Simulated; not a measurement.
# SrNiO2: one candidate structure, part 2 of 3

Where does SrNiO2 go from the start given, structure reported for this formula (Cmcm, No. 63)?

DFT PBE, scalar-relativistic, plane waves, PAW. Earlier steps stand in the parts before.

## Step 3: Coarse relaxation

The input, input.yaml:

```yaml
crystal:
  lattice:
    - [1.7905, -8.181, 0.0]
    - [1.7905, 8.181, 0.0]
    - [0.0, 0.0, 3.915]
  atoms:
    - { symbol: Sr, position: [0.669, 0.331, 0.25] }
    - { symbol: Sr, position: [0.331, 0.669, 0.75] }
    - { symbol: Ni, position: [0.939, 0.061, 0.25], spin: 0.29 }
    - { symbol: Ni, position: [0.061, 0.939, 0.75], spin: 0.29 }
    - { symbol: O, position: [0.055, 0.945, 0.25] }
    - { symbol: O, position: [0.945, 0.055, 0.75] }
    - { symbol: O, position: [0.819, 0.181, 0.25] }
    - { symbol: O, position: [0.181, 0.819, 0.75] }
basis:
  ecutwfc: 420
kpoints:
  mp_grid: { grid: [6, 6, 4] }
hamiltonian:
  xc: pbe
scf:
  occupations: { method: gaussian, width: 0.1 }
  lower_state_search: "off"
output:
  forces: true
  stress: true
  eigenvalues: true
  populations: true
magnetization:
  spin_polarized: true
relax:
  adjacent_minimum: "off"
  f_tol: 0.04
  max_steps: 70
  cell: { stress_tol: 0.4 }
```

The run is started by

```
$ dft run input.yaml --threads 1 --pin off --max-ram 2560MiB --backend cpu --events-out ev --progress --plain --runs-dir out
```

The log of the run:

```text
Warning: RAYON_NUM_THREADS=1 ignored (pool sized by the plan → 1); use --threads N
basis.fft_grid_basis auto: the FFT boxes are laid along the combinations [[1, 1, 0], [0, 1, 0], [0, 0, 1]] of the cell's own vectors, 3.581, 8.375 and 3.915 Å long. The dense box has 24×60×27 points. Along the cell's own vectors, as sized, it would have 60×60×27, 2.50 times as many. Of the 8 symmetry operations that the crystal satisfies within crystal.symmetry.tolerance (time reversal apart; of a slab, those that keep its plane) the dense box along the cell's own vectors carries 8, and the one as laid loses 4 of those. basis.fft_grid_basis: typed keeps the cell's own vectors: state it where this run's energies or levels are differenced outside the engine with another run's, or held beside a run that keeps those vectors.
Engine: dft, aarch64-unknown-linux-gnu
Pseudopotentials: kind: paw
Pseudopotential: Sr, paw, valence charge 10, recommended cutoff 420 eV (normal), Sr.paw
Pseudopotential: Ni, paw, valence charge 18, recommended cutoff 420 eV (normal), Ni.paw
Pseudopotential: O, paw, valence charge 6, recommended cutoff 420 eV (normal), O.paw
Functional definition: PBE
  parameter kappa = 0.804
  parameter beta = 0.06672455060314922
  exchange = pbe_x(kappa = kappa, mu = beta*pi^2/3)
  correlation = pbe_c(beta = beta)
Crystal: 8 atoms, lattice volume = 114.694 Å³
Basis set: ecut = 420 eV, 2235 PW (Γ), FFT grids on a1+a2, a2, a3, exchange–correlation on 48×120×54 points (8 copies of the dense FFT grid, shifted against one another)
Bands: 49, of which v1, the nominal top of the filled ones, is band 40 counted from 1 (39 counted from 0)
Symmetry: 8 space group operations
Space group: Cmcm (ITA 63), of the structure as read, at distance tolerance 4.9e-5 Å
Magnetic group: BNS 63.457 (UNI 555), of the structure as read, at distance tolerance 4.9e-5 Å
k-points: 39 of 144
Non-local potential: Sr, projectors of the file, l = 0: 3, l = 1: 2, l = 2: 2
Non-local potential: Ni, projectors of the file, l = 0: 3, l = 1: 2, l = 2: 3, l = 3: 1
Non-local potential: O, projectors of the file, l = 0: 2, l = 1: 2, l = 2: 1
PAW form: soft (Blöchl's): semilocal exchange-correlation on the pseudo side does not see the compensation charge
PAW one-centre angular grid: Sr, 110 points (default); XC on 64 Gauss nodes
PAW one-centre angular grid: Ni, 590 points (default); XC on 64 Gauss nodes
PAW one-centre angular grid: O, 110 points (default); XC on 64 Gauss nodes
Initial density: superposition of atomic densities (chi_scale 0.1, normalization cell, long waves kept (reshape's long-wave potential 0.41 eV rms))
Starting moments: Σ|m| = 0.58 μB on 2 of 8 sites
Initial wavefunctions: pseudopotential atomic-orbital guess
Functional: x = pbe(κ = 0.804, μ = 0.2195149727645171), c = pbe(β = 0.06672455060314922)
SCF iter   1: F=—  HF=-21048.747045 eV  |F-HF|=—  |Δ(HF+E_count)|=         —  Δρ=1.19e-1 (↑9.62e-2 ↓1.19e-1)  dr2=4.63e1  dr2_m=2.01e-1  M=0.136 μB ∫|m|=0.194 μB  β_m=0.30  ethr=3.10e-3  ⟨swp⟩=9.3  Hψ=18775  notcnv=0  defer=25
preconditioner: auto → Kerker (q_TF=auto, 2.569 Å⁻¹)  [metal: Δε(μ)=0.004 eV  Ē_g=11.551 eV  σ=0.100 eV  W_gap=0.02  n_scr=32 (ndim 8)  ℏωp=26.9 eV  f_vac=0.000  D(μ)=3.75/eV (n_scr^D=32)]
spin=Collinear: Kerker preconditioning applied to the charge; magnetization (m = ρ↑ − ρ↓) channel mixes plain (no charge-response kernel on spin).
SCF iter   2: F=—  HF=-21044.453815 eV  |F-HF|=—  |Δ(HF+E_count)|=    4.29e0  Δρ=6.30e-2 (↑6.30e-2 ↓5.79e-2)  dr2=1.21e1  dr2_m=2.12e-2  M=0.278 μB ∫|m|=0.341 μB  β_m=0.30  ethr=3.10e-3  ⟨swp⟩=3.2  Hψ=8996  notcnv=0  defer=240
SCF iter   3: F=—  HF=-21043.176921 eV  |F-HF|=—  |Δ(HF+E_count)|=    1.28e0  Δρ=2.88e-2 (↑2.68e-2 ↓2.88e-2)  dr2=4.59e0  dr2_m=1.64e-2  M=0.511 μB ∫|m|=0.527 μB  β_m=1.00  ethr=3.10e-3  ⟨swp⟩=2.9  Hψ=8079  notcnv=0  defer=238
SCF iter   4: F=—  HF=-21042.404549 eV  |F-HF|=—  |Δ(HF+E_count)|=   7.72e-1  Δρ=1.08e-2 (↑1.06e-2 ↓1.08e-2)  dr2=1.98e0  dr2_m=3.04e-3  M=0.502 μB ∫|m|=0.531 μB  β_m=1.00  ethr=3.10e-3  ⟨swp⟩=3.9  Hψ=7525  notcnv=0  defer=250
SCF iter   5: F=—  HF=-21042.194335 eV  |F-HF|=—  |Δ(HF+E_count)|=   2.10e-1  Δρ=1.27e-2 (↑1.04e-2 ↓1.27e-2)  dr2=1.31e0  dr2_m=7.89e-3  M=0.588 μB ∫|m|=0.617 μB  β_m=1.00  ethr=2.48e-3  ⟨swp⟩=2.5  Hψ=4004  notcnv=0  defer=250
SCF iter   6: F=—  HF=-21041.952067 eV  |F-HF|=—  |Δ(HF+E_count)|=   2.42e-1  Δρ=7.74e-3 (↑7.74e-3 ↓6.32e-3)  dr2=3.48e-1  dr2_m=1.39e-2  M=0.721 μB ∫|m|=0.743 μB  β_m=1.00  ethr=1.64e-3  ⟨swp⟩=3.2  Hψ=5257  notcnv=0  defer=246
SCF iter   7: F=—  HF=-21041.886306 eV  |F-HF|=—  |Δ(HF+E_count)|=   6.58e-2  Δρ=5.39e-3 (↑5.39e-3 ↓4.34e-3)  dr2=1.17e-1  dr2_m=9.50e-3  M=0.820 μB ∫|m|=0.845 μB  β_m=1.00  ethr=4.35e-4  ⟨swp⟩=3.6  Hψ=5410  notcnv=0  defer=246
SCF iter   8: F=—  HF=-21041.875536 eV  |F-HF|=—  |Δ(HF+E_count)|=   1.08e-2  Δρ=5.12e-3 (↑5.12e-3 ↓3.39e-3)  dr2=4.81e-2  dr2_m=5.01e-3  M=0.892 μB ∫|m|=0.921 μB  β_m=1.00  ethr=1.46e-4  ⟨swp⟩=2.3  Hψ=4947  notcnv=0  defer=238
SCF iter   9: F=—  HF=-21041.883836 eV  |F-HF|=—  |Δ(HF+E_count)|=   8.30e-3  Δρ=2.79e-3 (↑2.79e-3 ↓2.41e-3)  dr2=1.09e-2  dr2_m=3.34e-3  M=0.944 μB ∫|m|=0.979 μB  β_m=1.00  ethr=6.01e-5  ⟨swp⟩=2.0  Hψ=6133  notcnv=0  defer=240
SCF iter  10: F=—  HF=-21041.893805 eV  |F-HF|=—  |Δ(HF+E_count)|=   9.97e-3  Δρ=2.28e-3 (↑9.71e-4 ↓2.28e-3)  dr2=5.06e-3  dr2_m=1.47e-3  M=0.972 μB ∫|m|=1.014 μB  β_m=1.00  ethr=1.37e-5  ⟨swp⟩=2.0  Hψ=5269  notcnv=0  defer=240
SCF iter  11: F=—  HF=-21041.900281 eV  |F-HF|=—  |Δ(HF+E_count)|=   6.48e-3  Δρ=1.47e-3 (↑6.56e-4 ↓1.47e-3)  dr2=2.33e-3  dr2_m=5.13e-4  M=0.986 μB ∫|m|=1.034 μB  β_m=0.30  ethr=6.33e-6  ⟨swp⟩=2.4  Hψ=4870  notcnv=0  defer=240
Mixer restart at iter 11: flushing history
spin-set hold released at iteration 11 (site moments contracting): the magnetisation degrees of freedom join the quasi-Newton model from the next iteration; the mixer history was flushed
SCF iter  12: F=—  HF=-21041.906523 eV  |F-HF|=—  |Δ(HF+E_count)|=   6.24e-3  Δρ=1.30e-3 (↑7.38e-4 ↓1.30e-3)  dr2=1.17e-3  dr2_m=8.47e-4  M=0.992 μB ∫|m|=1.044 μB  β_m=0.62  ethr=2.92e-6  ⟨swp⟩=2.0  Hψ=3951  notcnv=0  defer=240
SCF iter  13: F=—  HF=-21041.914674 eV  |F-HF|=—  |Δ(HF+E_count)|=   8.15e-3  Δρ=1.64e-3 (↑5.60e-4 ↓1.64e-3)  dr2=4.06e-3  dr2_m=3.54e-4  M=0.999 μB ∫|m|=1.071 μB  β_m=0.59  ethr=1.47e-6  ⟨swp⟩=2.0  Hψ=6785  notcnv=0  defer=240
SCF iter  14: F=—  HF=-21041.914266 eV  |F-HF|=—  |Δ(HF+E_count)|=   4.09e-4  Δρ=8.84e-4 (↑8.84e-4 ↓4.33e-4)  dr2=1.10e-3  dr2_m=1.03e-4  M=0.999 μB ∫|m|=1.074 μB  β_m=0.60  ethr=1.47e-6  ⟨swp⟩=2.0  Hψ=6709  notcnv=0  defer=240
SCF iter  15: F=—  HF=-21041.914308 eV  |F-HF|=—  |Δ(HF+E_count)|=   4.21e-5  Δρ=4.10e-4 (↑4.10e-4 ↓1.50e-4)  dr2=1.99e-4  dr2_m=4.28e-5  M=0.999 μB ∫|m|=1.074 μB  β_m=0.80  ethr=1.38e-6  ⟨swp⟩=1.7  Hψ=4258  notcnv=0  defer=240
SCF iter  16: F=—  HF=-21041.914335 eV  |F-HF|=—  |Δ(HF+E_count)|=   2.71e-5  Δρ=1.01e-4 (↑1.01e-4 ↓1.00e-4)  dr2=8.32e-5  dr2_m=3.86e-6  M=0.999 μB ∫|m|=1.075 μB  β_m=0.74  ethr=2.49e-7  ⟨swp⟩=2.0  Hψ=4993  notcnv=0  defer=240
SCF iter  17: F=—  HF=-21041.913979 eV  |F-HF|=—  |Δ(HF+E_count)|=   3.56e-4  Δρ=7.20e-5 (↑7.20e-5 ↓4.21e-5)  dr2=3.14e-5  dr2_m=7.99e-7  M=0.999 μB ∫|m|=1.076 μB  β_m=0.87  ethr=1.04e-7  ⟨swp⟩=2.2  Hψ=4891  notcnv=0  defer=240
SCF iter  18: F=—  HF=-21041.913977 eV  |F-HF|=—  |Δ(HF+E_count)|=   1.82e-6  Δρ=6.55e-5 (↑6.55e-5 ↓4.59e-5)  dr2=2.23e-5  dr2_m=2.55e-7  M=0.999 μB ∫|m|=1.076 μB  β_m=0.75  ethr=3.93e-8  ⟨swp⟩=2.0  Hψ=4379  notcnv=0  defer=240
SCF iter  19: F=—  HF=-21041.913974 eV  |F-HF|=—  |Δ(HF+E_count)|=   3.22e-6  Δρ=1.75e-5 (↑1.44e-5 ↓1.75e-5)  dr2=2.21e-6  dr2_m=9.81e-8  M=0.999 μB ∫|m|=1.075 μB  β_m=0.79  ethr=2.79e-8  ⟨swp⟩=2.0  Hψ=4030  notcnv=0  defer=240
SCF iter  20: F=—  HF=-21041.913974 eV  |F-HF|=—  |Δ(HF+E_count)|=   4.81e-8  Δρ=1.51e-5 (↑1.39e-5 ↓1.51e-5)  dr2=8.18e-7  dr2_m=3.99e-8  M=0.999 μB ∫|m|=1.075 μB  β_m=0.89  ethr=2.77e-9  ⟨swp⟩=2.0  Hψ=4906  notcnv=0  defer=240
SCF iter  21: F=—  HF=-21041.913974 eV  |F-HF|=—  |Δ(HF+E_count)|=   3.61e-8  Δρ=7.19e-6 (↑3.64e-6 ↓7.19e-6)  dr2=1.33e-7  dr2_m=1.17e-8  M=0.999 μB ∫|m|=1.075 μB  β_m=0.95  ethr=1.02e-9  ⟨swp⟩=2.0  Hψ=4639  notcnv=0  defer=240
SCF iter  22: F=—  HF=-21041.913974 eV  |F-HF|=—  |Δ(HF+E_count)|=   2.42e-8  Δρ=5.85e-6 (↑5.47e-6 ↓5.85e-6)  dr2=1.02e-7  dr2_m=6.09e-10  M=0.999 μB ∫|m|=1.075 μB  β_m=0.87  ethr=1.25e-10  ⟨swp⟩=14.3  Hψ=17839  notcnv=0
SCF iter  23: F=-21041.913974 eV  HF=-21041.913974 eV  |F-HF|=2.95e-9  |Δ(HF+E_count)|=   1.12e-8  Δρ=1.66e-6 (↑1.33e-6 ↓1.66e-6)  dr2=6.51e-9  dr2_m=4.34e-10  M=0.999 μB ∫|m|=1.075 μB  ethr=1.25e-10  ⟨swp⟩=3.5  Hψ=10570  notcnv=0
SCF 1 converged in 23 iterations: F = -21041.913974 eV  dr2 = 6.51e-9
relax step   1: F+E_penalty+E_count = -21041.91397386 eV  Δ(F+E_penalty+E_count) = +0.000e0 eV  max|allowed force component| = 8.074e-1 eV/Å  Δτ_max = 0.0000 Å  P = -3.325 GPa  Ω = 114.694 Å³  (23 SCF iters, dr2 threshold 1.00e-7 eV, accepted)
[... from here on, the SCF cycles and remarks between the steps are left out ...]
relax step   2: F+E_penalty+E_count = -21042.02639376 eV  Δ(F+E_penalty+E_count) = -1.124e-1 eV  max|allowed force component| = 5.850e-1 eV/Å  Δτ_max = 0.0586 Å  P = -3.714 GPa  Ω = 117.551 Å³  energy of the carried Pulay correction = -8.031e-3 eV  (13 SCF iters, dr2 threshold 8.00e-7 eV, accepted)
relax step   3: F+E_penalty+E_count = -21042.11077932 eV  Δ(F+E_penalty+E_count) = -8.439e-2 eV  max|allowed force component| = 2.533e-1 eV/Å  Δτ_max = 0.0365 Å  P = -0.297 GPa  Ω = 114.741 Å³  energy of the carried Pulay correction = -1.337e-4 eV  (11 SCF iters, dr2 threshold 8.00e-7 eV, accepted)
relax step   4: F+E_penalty+E_count = -21042.12593074 eV  Δ(F+E_penalty+E_count) = -1.515e-2 eV  max|allowed force component| = 9.008e-2 eV/Å  Δτ_max = 0.0184 Å  P = +0.504 GPa  Ω = 113.480 Å³  energy of the carried Pulay correction = +3.475e-3 eV  (9 SCF iters, dr2 threshold 8.00e-7 eV, accepted)
relax step   5: F+E_penalty+E_count = -21042.12840049 eV  Δ(F+E_penalty+E_count) = -2.470e-3 eV  max|allowed force component| = 6.323e-2 eV/Å  Δτ_max = 0.0051 Å  P = +0.190 GPa  Ω = 113.662 Å³  energy of the carried Pulay correction = +2.952e-3 eV  (6 SCF iters, dr2 threshold 8.00e-7 eV, accepted)
relax step   6: F+E_penalty+E_count = -21042.12868392 eV  Δ(F+E_penalty+E_count) = -2.834e-4 eV  max|allowed force component| = 2.481e-2 eV/Å  Δτ_max = 0.0066 Å  P = -0.010 GPa  Ω = 113.872 Å³  energy of the carried Pulay correction = +2.349e-3 eV  (7 SCF iters, dr2 threshold 2.50e-7 eV, accepted)
relax step   7: F+E_penalty+E_count = -21042.13260212 eV  Δ(F+E_penalty+E_count) = -3.918e-3 eV  max|allowed force component| = 2.496e-2 eV/Å  Δτ_max = 0.0000 Å  P = +0.046 GPa  Ω = 113.872 Å³  stress off target by 3.06e-1 GPa  SCF on the basis re-selected at this cell (its energy is not comparable with the rows above)  (7 SCF iters)
basis re-selected at this cell: Δ(F+E_penalty+E_count) = -3.918e-3 eV, ΔP = +0.055 GPa vs the last step (what re-selecting the basis moved, of the pressure what is left beyond the Pulay correction that the steps carried, after the strain that the cell walked since its last selection, with what the two solves' SCF thresholds leave and, on support functions, any second-order correction that the steps lacked; it is no measure of the basis error at this ecutwfc). The dense FFT grid was sized anew with the basis: this SCF ran on 25×60×27 points, the steps before it on 24×60×27, so part of this shift can come from that change (see relax.cell in the input reference). This SCF's stress stands 3.06e-1 GPa from its target on what of the cell is left free (relax.cell.stress_tol is 4.00e-1 GPa) and its largest allowed force component is 2.50e-2 eV/Å (relax.f_tol is 4.00e-2 eV/Å): within both
SCF converged after 7 iterations
Magnetization: 0.9918 μB (40.4959 up, 39.5041 down)
Absolute magnetization: 1.0711 μB (∫|ρ↑−ρ↓|, with the PAW one-centre terms)
Spin contamination: 0.0099 ħ² per cell (⟨S²⟩ above its minimum at these occupations)
Per-site moments (μB) at R_I (Å): [(-0.0002351423470655338, 1.0300166945512998), (-0.00023514234706557962, 1.0300166945512998), (0.4126874975598046, 0.7787742119971439), (0.41268749755980494, 0.7787742119971439), (0.05526310308787977, 0.7787742119971439), (0.05526310308787996, 0.7787742119971439), (0.006460102858583537, 0.7805775178438), (0.006460102858583532, 0.7805775178438)]
Free energy (F): -21042.132602 eV
Harris-Foulkes:  -21042.132602 eV  (|F-HF|=3.71e-10)
Internal energy: -21042.130846 eV  (E = F + TS)
E sigma→0 (E₀):  -21042.131724 eV
Entropy (-TS):   -0.001756 eV (-0.220 meV/atom)
Fermi energy:    9.825872 eV
--- Per-component energies (eV) ---
  E_band       = -980.407983
  E_kinetic    = 1753.306762
  E_local      = -13624.144438  (includes V_loc(G=0)·N_el)
  E_nonlocal   = 1872.089168
  E_hartree    = 5605.944004
  E_xc         = -811.976058
  E_vxc        = -920.148630  (∫ρ·V_xc dr)
  E_paw        = -9280.612874  (= ΣΔE_a)
  E_vpaw       = -1273.412064  (= ΣTr[D̂ρ^β])
  E_aug_tail   = 0.010318  (compensation charges beyond the density's cutoff)
  E_ewald      = -6556.747729
  E_smearing   = -0.001756  (= −TS)
  E_closure    = -0.000000  (closes the sum)
  Σ components = -21042.132602   (vs F -21042.132602, Δ=0.00e0)
--- Forces (eV/Å), atoms counted from 1 ---
  atom   1  Sr     0.00000000     0.00192612    -0.00000000
  atom   2  Sr     0.00000000    -0.00192612     0.00000000
  atom   3  Ni    -0.00000000    -0.02496047     0.00000000
  atom   4  Ni     0.00000000     0.02496047     0.00000000
  atom   5  O      0.00000000    -0.00281011     0.00000000
  atom   6  O      0.00000000     0.00281011    -0.00000000
  atom   7  O      0.00000000     0.01614722     0.00000000
  atom   8  O      0.00000000    -0.01614722     0.00000000
  max |Σ_I F_I| component: 6.94e-18 eV/Å
--- Stress (GPa, compression-positive) ---
        0.305512       0.000000      -0.000000
        0.000000       0.021593       0.000000
       -0.000000       0.000000      -0.189446
  P = ⅓ Tr σ = 0.0459 GPa (0.459 kbar)
--- Band table (eV; the first three rows and the last of 78) ---
  k-point 0 ↑: bands = ["-93.7141", "-93.7117", "-54.5236", "-54.5099", "-54.4080", "-54.3906", "-53.4034", "-53.4007", "-24.1484", "-24.0891", "-9.7301", "-8.8901", "-7.8932", "-7.6045", "-6.1650", "-6.1025", "-6.0270", "-5.9718", "-5.9126", "-5.7559", "3.8634", "3.9559", "4.6533", "5.6000", "5.7433", "5.8886", "6.4508", "6.7623", "7.1041", "7.1806", "7.2009", "7.3111", "7.6981", "7.9268", "8.1767", "8.2312", "8.6633", "8.9063", "9.1636", "9.1832", "9.2902", "9.3492", "12.2730", "12.4002", "14.2335", "14.3745", "15.2016", "15.6872", "16.0158"]
[... 3 lines left out ...]
--- Relaxed structure (6 steps of the walk, 6 accepted, 1 SCFs on fresh bases) ---
  F+E_penalty+E_count = -21042.13260212 eV   max|allowed force component| = 2.496e-2 eV/Å   (the final SCF, on the basis selected at the relaxed cell)
  cell:  # Å, volume = 113.8724 Å³
    - [1.8546576011091238, -8.137573715944795, 1.8939836740461354e-17]
    - [1.8546576011091238, 8.137573715944795, -1.8939836740461348e-17]
    - [3.705113123358507e-33, -9.06361824213497e-18, 3.772505924124293]
  atoms:
    - { symbol: Sr, position: [0.6669578898439138, 0.3330421101560862, 0.24999999999999997] }
    - { symbol: Sr, position: [0.3330421101560862, 0.6669578898439138, 0.7500000000000001] }
    - { symbol: Ni, position: [0.9366524853088709, 0.06334751469112898, 0.24999999999999997] }
    - { symbol: Ni, position: [0.06334751469112898, 0.9366524853088709, 0.7500000000000001] }
    - { symbol: O, position: [0.052653737618893526, 0.9473462623811064, 0.24999999999999997] }
    - { symbol: O, position: [0.9473462623811064, 0.052653737618893526, 0.7500000000000001] }
    - { symbol: O, position: [0.8203826240319778, 0.17961737596802219, 0.24999999999999997] }
    - { symbol: O, position: [0.17961737596802219, 0.8203826240319778, 0.7500000000000001] }
--- Löwdin populations: 8 sites ---
  site symbol       q [e]    m [muB]
     0     Sr      8.3322    -0.0016
     1     Sr      8.3322    -0.0016
     2     Ni     17.2007     0.4112
     3     Ni     17.2007     0.4112
     4      O      6.8995     0.0773
     5      O      6.8995     0.0773
     6      O      7.1719     0.0131
     7      O      7.1719     0.0131
  spilling = 0.009895 (of n_electrons = 80.000000)
```

It took 5.4 min on 1 thread of Arm Neoverse V1, shared host; peak memory 0.6 GiB.

The steps of the relaxation:

| step | energy from step 1 (eV/cell) | largest force component (eV/Å) | pressure (GPa) | volume (Å³) |
| --- | --- | --- | --- | --- |
| 1 | 0.0000 | 0.8074 | -3.33 | 114.69 |
| 2 | -0.1124 | 0.5850 | -3.71 | 117.55 |
| 3 | -0.1968 | 0.2533 | -0.30 | 114.74 |
| 4 | -0.2120 | 0.0901 | 0.50 | 113.48 |
| 5 | -0.2144 | 0.0632 | 0.19 | 113.66 |
| 6 | -0.2147 | 0.0248 | -0.01 | 113.87 |
| 7 | -0.2186 | 0.0250 | 0.05 | 113.87 |

Step 1 is the start. Step 7 repeats the geometry before it on a plane-wave basis chosen anew for that cell, so its energy need not be comparable with the rows above.

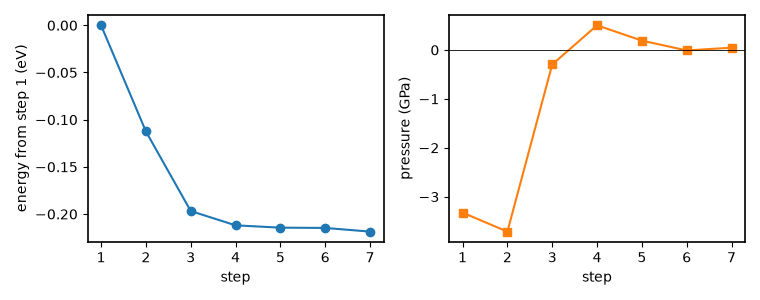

Energy and pressure along the relaxation.

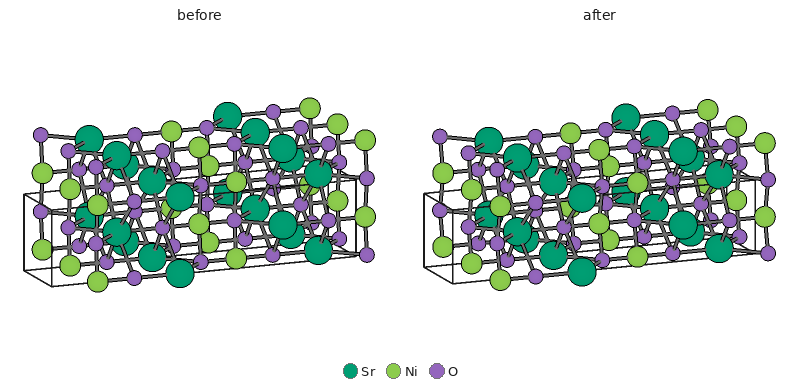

Before and after, at one scale.

Lengths and angles in the start's conventional setting:

|  | before | after | change |
| --- | --- | --- | --- |
| a (Å) | 3.581 | 3.709 | +3.6 % |
| b (Å) | 16.362 | 16.275 | -0.5 % |
| c (Å) | 3.915 | 3.773 | -3.6 % |
| volume (Å³/atom) | 14.34 | 14.23 | -0.7 % |
| shortest distance (Å) | 1.898 | 1.888 | -0.5 % |
| space group (0.01 Å) | Cmcm | Cmcm | same |

Forces and stress were held to the start's 8 operations: a distortion of lower symmetry was not tested.

By site:

```
atom  moment in the atom's sphere (μB)  Löwdin electrons
 Sr1                              0.00              8.33
 Sr2                              0.00              8.33
 Ni3                              0.41             17.20
 Ni4                              0.41             17.20
  O5                              0.06              6.90
  O6                              0.06              6.90
  O7                              0.01              7.17
  O8                              0.01              7.17
```

The Löwdin counts miss 0.79 of the 80 electrons, which the atomic orbitals do not span, so they are no charges.

(Continued in part 3 of 3.)
